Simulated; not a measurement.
# What SrHfO3 (Pm-3m) distorts into, part 3 of 3

Aim: this structure of SrHfO3 (Pm-3m) is to be tested for unstable modes, and one is followed downhill.

DFT PBEsol, scalar-relativistic, plane waves, PAW; PAW set soft_1.

So far. Step 4 (The mode frozen in, largest atomic shift 0.45 Å): The run ends at a pressure of -3.39 GPa, with forces up to 0.36 eV/Å. Step 5 (Energy along the mode, all amplitudes (two of the runs …): The lowest of the steps tried is at 0.45 Å, 35.2 meV/atom below the parent; the bottom of the well need not coincide with a step.

## Step 6: Relaxing from the distorted cell (continued)

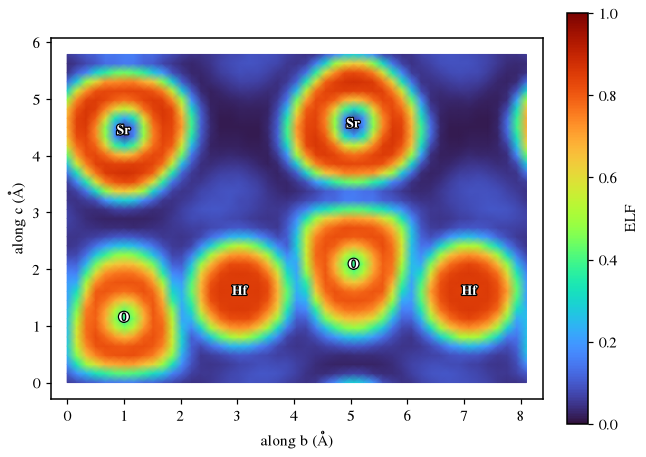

ELF in the bc plane of the conventional cell at fractional x = 0.500, with atoms of Sr and Hf and O within 0.2 Å of it. It is the smooth field of the valence electrons, not physical close to the nuclei. The map starts off the cell's origin, so that atoms lie inside it.

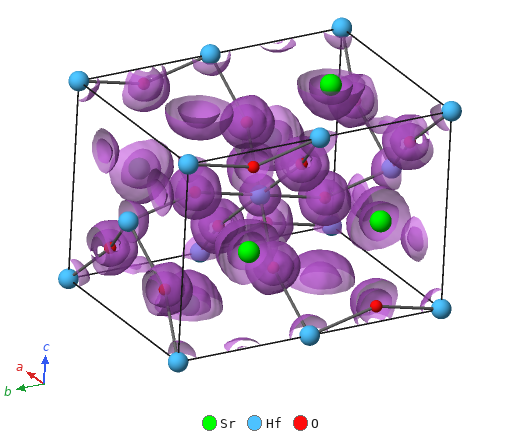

Surface of ELF = 0.79.

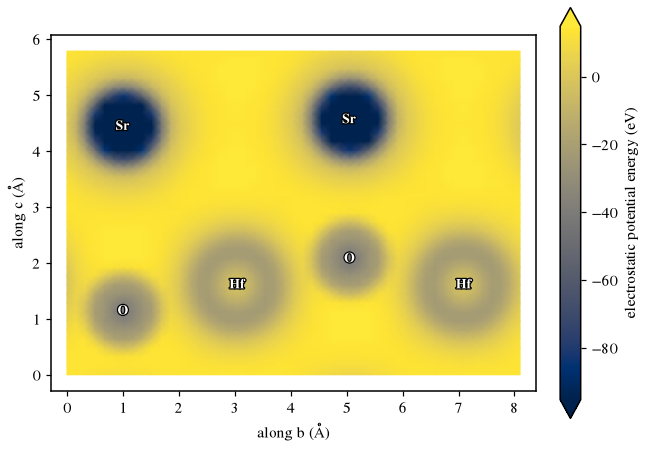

Electrostatic potential energy in the bc plane of the conventional cell at fractional x = 0.500, with atoms of Sr and Hf and O within 0.2 Å of it. With pseudopotentials it is smooth inside the atoms' cores, unlike the true potential. The map starts off the cell's origin, so that atoms lie inside it.

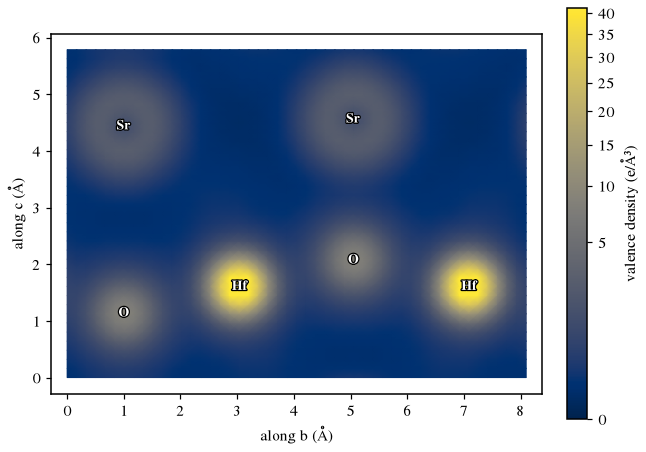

Valence density in the bc plane of the conventional cell at fractional x = 0.500, with atoms of Sr and Hf and O within 0.2 Å of it. It is the smooth field of the valence electrons, not physical close to the nuclei. The map starts off the cell's origin, so that atoms lie inside it. The colour scale is stretched toward low values.

The distorted start has space group Imma; the relaxation ends in Imma.

## Step 7: The new phase in its own primitive cell

The relaxed structure is symmetrised, reduced to its primitive cell and relaxed tightly, as its phonons need.

input.yaml reads:

```yaml
crystal:
  lattice:
    - [-2.8842507128, 4.0498658014, 2.8930428096]
    - [2.8842507128, -4.0498658014, 2.8930428096]
    - [2.8842507128, 4.0498658014, -2.8930428096]
  atoms:
    - { symbol: Sr, position: [0.760348221, 0.510348221, 0.25] }
    - { symbol: Sr, position: [0.239651779, 0.489651779, 0.75] }
    - { symbol: Hf, position: [0.0, 0.0, 0.0] }
    - { symbol: Hf, position: [0.5, 0.0, 0.5] }
    - { symbol: O, position: [0.7942994055, 0.0, 0.2942994055] }
    - { symbol: O, position: [0.2057005945, 0.0, 0.7057005945] }
    - { symbol: O, position: [0.2057005945, 0.5, 0.2057005945] }
    - { symbol: O, position: [0.7942994055, 0.5, 0.7942994055] }
    - { symbol: O, position: [0.669140003, 0.919140003, 0.75] }
    - { symbol: O, position: [0.330859997, 0.080859997, 0.25] }
kpoints:
  mp_grid: { grid: [6, 6, 6] }
hamiltonian:
  xc: pbesol
  pseudopotentials: { kind: paw, paw: { folder: soft_1 }, xc_functional: pbe }
scf:
  occupations: { method: fixed }
output:
  forces: true
  stress: true
  eigenvalues: true
relax:
  adjacent_minimum: "off"
  f_tol: 0.001
  max_steps: 60
  cell: { stress_tol: 0.01 }
```

Command:

```console
> dft run input.yaml --threads 4 --pin off --max-ram 10240MiB --backend cpu --events-out ev --progress --plain --runs-dir out
```

Numbers of over 12 decimals in the logs are rounded to 6 here.

Output:

```text
[...]
Crystal: 10 atoms, lattice volume = 135.173 Å³
Basis set: ecut = 420 eV, 2669 PW (Γ), exchange–correlation on 80×80×80 points (8 copies of the dense FFT grid, shifted against one another)
Bands: 65, of which v1, the nominal top of the filled ones, is band 54 counted from 1 (53 counted from 0)
Symmetry: 8 space group operations
[...]
k-points: 46 of 216
[...]
- { symbol: Hf, position: [0.0, 0.0, 0.0] }
    - { symbol: Hf, position: [0.500000, 0.0, 0.500000] }
    - { symbol: O, position: [0.794299, 0.0, 0.294299] }
    - { symbol: O, position: [0.205701, 0.0, 0.705701] }
    - { symbol: O, position: [0.205701, 0.500000, 0.205701] }
    - { symbol: O, position: [0.794299, 0.500000, 0.794299] }
    - { symbol: O, position: [0.669140003, 0.919140, 0.750000] }
    - { symbol: O, position: [0.330859997, 0.080860, 0.250000] }
[key lines of the parts left out:]
SCF converged after 8 iterations
Free energy (F): -41565.986012 eV
Fermi energy:    10.329221 eV
P = ⅓ Tr σ = 0.0001 GPa (0.001 kbar)
```

The job ended after 18 s (4 threads of Arm Neoverse V1, shared host; peak memory 0.7 GiB).

Little changed from the start: no atom moved by 0.005 Å and no cell edge by 0.1 %.

This step gave:

```yaml
pressure: 1.35e-4 GPa
direct_gap_on_mesh: 4.002 eV
```

The largest force component left is 0.10 meV/Å and the pressure is 0.000 GPa, within the tolerances set. The cell now holds 13.52 Å³/atom.

## Step 8: Outcome

```
unstable mode of the parent                                                      : q = (-0.5, -0.5, -0.5), 176i cm⁻¹
depth at the lowest point sampled                                                : 35.2 meV/atom
largest atomic shift at that point                                               : 0.45 Å
space group reached (within 0.01 Å)                                              : Imma
energy gained over the parent (first relaxation, on the mesh of the frozen mode) : 42.5 meV/atom
volume per atom, phase reached                                                   : 13.5 Å³
gap on the k-mesh, phase reached                                                 : 4.00 eV
```

In words: Along this mode the structure falls into Imma, 42.5 meV/atom below the parent. At the parent's cell the well is 35.17 meV/atom deep on the steps tried, with its lowest point at a shift of 0.45 Å. Relaxing atoms and cell changes the gain by +7.31 meV/atom against the lowest step (energies at zero smearing). The modes of the phase reached were not computed on this path. Of the 4 patterns followed to their end from this parent, this one reaches the lowest energy. Each path keeps the symmetry of its pattern, so a lower phase may lie along a pattern not tried. Spin-orbit coupling is left out, which can matter for the heavy elements here. The PAW files were made for PBE and serve the other functionals too.

[Logs are printed without paths, hosts, clocks, repeated set-up lines and the standing remarks that a program may print on its own settings, such as how far it seeks lower states.]

[Hosts, paths, dates, database ids (printed as entryN), source tags and the programs' standing remarks are cut or masked in the printed files.]
